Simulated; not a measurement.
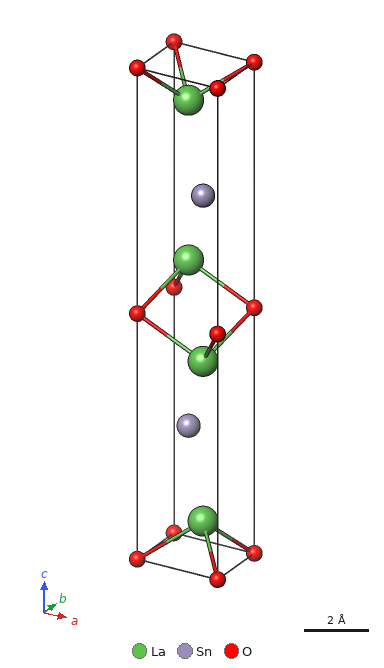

A ball-and-stick picture of a crystal structure, seen slightly off an axis. One conventional unit cell is framed, with atoms on its boundary repeated. Cell: a = 3.79 Å, b = 3.79 Å, c = 15.99 Å, α = 90.00°, β = 90.00°, γ = 120.00°.

Its origin is a structure type filled with these elements by a generator (whether the compound takes this form wasn't checked). Earlier steps of the study, as a rule a relaxation of our own, may have changed the cell and positions, so they can lie some per cent off the listed ones. A calculation with the program used it as input.

> Characterise what is shown.

The structure is one of La2SnO. The space group is P6_3/mmc (No. 194); the lattice is primitive hexagonal. The cell has 8 atoms, namely 4 La, 2 Sn, 2 O. Each La has three O in a trigonal pyramidal arrangement at about 2.6 Å. Each O atom is coordinated by six La in an octahedral arrangement at about 2.6 Å. The bonds build La2O layers parallel to (001); Sn atoms stand without bonds in the drawing.

The calculation used an electronic-structure code, DFT PBE, scalar-relativistic, plane waves, PAW, with E_cut = 420 eV, a 12×12×4 grid in reciprocal space, Gaussian smearing of 0.1 eV, no spin polarisation.

> Is the electronic structure metallic or gapped?

A metal: bands cross the Fermi level.

> Give the Bader charge of each element.

La +1.21 e; Sn -0.99 e; O -1.42 e.

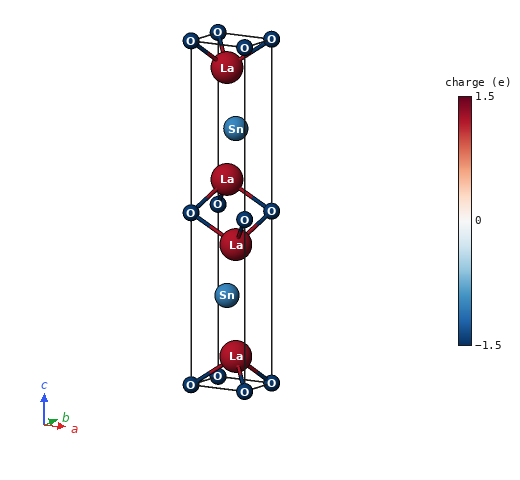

The atoms coloured by those charges. The run's cell of 8 atoms is drawn.

> Can this geometry be taken as optimised?

Yes. All forces vanish to within 0.01 eV/Å. The pressure is 0.0 GPa, close to zero.

Timing: a run of the PBE single point behind this (8 atoms in its input) needed 2.8 min of wall time on one thread of Arm Neoverse V1, with a peak memory of 1.1 GiB. Launch command: `dft run input.yaml --threads 1 --pin off --max-ram 2560MiB --backend cpu --events-out ev --progress --plain --runs-dir out`. The host was shared, so the time is rough. The program was a development build.
